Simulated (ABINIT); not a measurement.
This input was run:

```
# Datasets: ground state, then fixed potential
ndtset 2

# Pseudopotentials
pp_dirpath "./"
pseudos "Zr.GGA_PBE-JTH.xml, S.GGA_PBE-JTH.xml"

# Structure
acell 5.1784842734 3.65162466 9.1978883068 Angstrom
rprim
     1.0000000000     0.0000000000     0.0000000000
     0.0000000000     1.0000000000     0.0000000000
    -0.1291837451     0.0000000000     0.9916206734
ntypat 2
znucl 40 16
natom 8
typat 1 1 2 2 2 2 2 2
xred
     0.7152415500     0.2500000000     0.3482132700
     0.2847584500     0.7500000000     0.6517867300
     0.4766156600     0.7500000000     0.1761873800
     0.5233843400     0.2500000000     0.8238126200
     0.7621364200     0.7500000000     0.5527937500
     0.2378635800     0.2500000000     0.4472062500
     0.1257356200     0.2500000000     0.8240944100
     0.8742643800     0.7500000000     0.1759055900
chkprim 0
chksymtnons 0
tolsym 1.0e-6

# Plane-wave basis
ecut 24.0
pawecutdg 46.0

# Exchange and correlation
ixc -497498
usekden 1
pawxcdev 0

# Bands and occupations
occopt 3
tsmear 0.00183747

# SCF cycle
nstep 100

# Output
iomode 3
prtwf 0
prteig 0
prtebands 0
prtden1 1
prtkden1 1

# Dataset 1
kptopt1 1
ngkpt1 4 5 2
nshiftk1 1
shiftk1 0.0 0.0 0.0
nband1 36
tolvrs1 1.0e-7

# Dataset 2: bands along G-Y-H-C-E-M1-A-X-H1
iscf2 -2
getden2 1
getkden2 1
nband2 42
nbdbuf2 4
tolwfr2 1.0e-11
kptopt2 -8
ndivsm2 6
prteig2 1
kptbounds2
     0.0000000000     0.0000000000     0.0000000000
     0.0000000000     0.0000000000     0.5000000000
    -0.4715029100     0.0000000000     0.6081876577
    -0.5000000000     0.0000000000     0.5000000000
    -0.5000000000     0.5000000000     0.5000000000
    -0.5284970900     0.5000000000     0.3918123423
    -0.5000000000     0.5000000000     0.0000000000
    -0.5000000000     0.0000000000     0.0000000000
    -0.5284970900     0.0000000000     0.3918123423
```

System: ZrS₃, space group P2_1/m, 8 atoms in the cell.

Method: r2SCAN, JTH PAW PBE v2.0, no spin polarisation, no spin-orbit coupling, 4×5×2 k mesh, 653 eV cutoff, Fermi-Dirac smearing of 0.05 eV (ABINIT).

What will the band structure look like? The path is Γ–Y–H–C–E–M1–A–X–H1.

A semiconductor. The gap along this path is 1.50 eV, from the valence-band top at Γ to the conduction-band bottom at Y; the smallest direct gap, at Y, is only slightly larger at 1.54 eV. At Γ the lowest conduction band lies only 0.08 eV higher. At Y the top valence band lies only 0.03 eV lower. The top valence level at Γ is a single band, not degenerate (spin aside). The next level lies only 0.13 eV lower. The top valence band spans 0.9 eV and the lowest conduction band 0.8 eV. The direct gaps are 3.25 eV at E, 2.06 eV at H and 3.25 eV at M1.

The PAW data sets were made with another functional. LDA, GGA and most meta-GGA functionals understate gaps. The cell comes from a database of computed structures, and whether it is the stable form of this composition wasn't checked. In reduced coordinates of the cell that was run, Y is (0, 0, 0.5), H is (−0.472, 0, 0.608), C is (−0.5, 0, 0.5), E is (−0.5, 0.5, 0.5), M1 is (−0.528, 0.5, 0.392), A is (−0.5, 0.5, 0), X is (−0.5, 0, 0) and H1 is (−0.528, 0, 0.392).

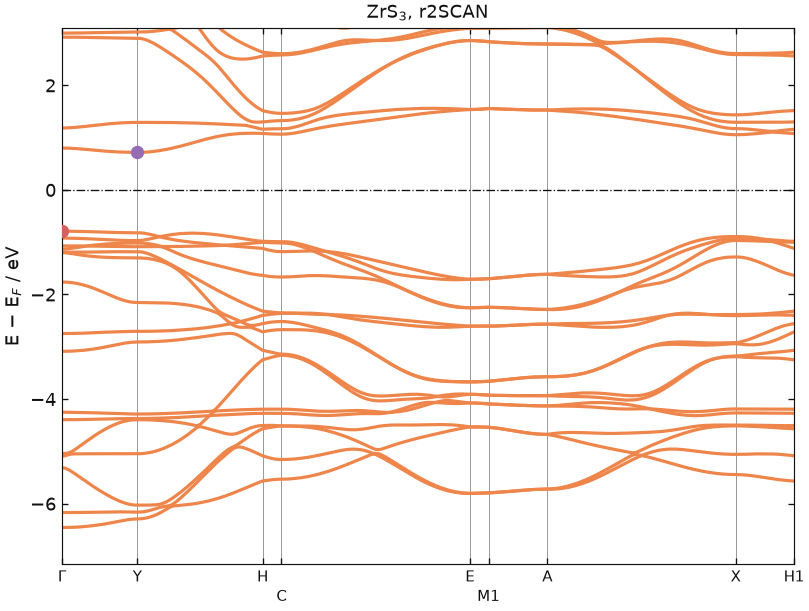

Band structure. Energies are counted from the Fermi level. The path runs straight from each named point to the next.

Time and hardware: a run of the r2SCAN band structure behind this (8 atoms in its input) took 21 min of wall time on 4 MPI ranks of Arm Neoverse V1. The command was `mpirun --bind-to none -np 4 abinit run.abi > log 2>&1`. The host was shared, so the time is rough.
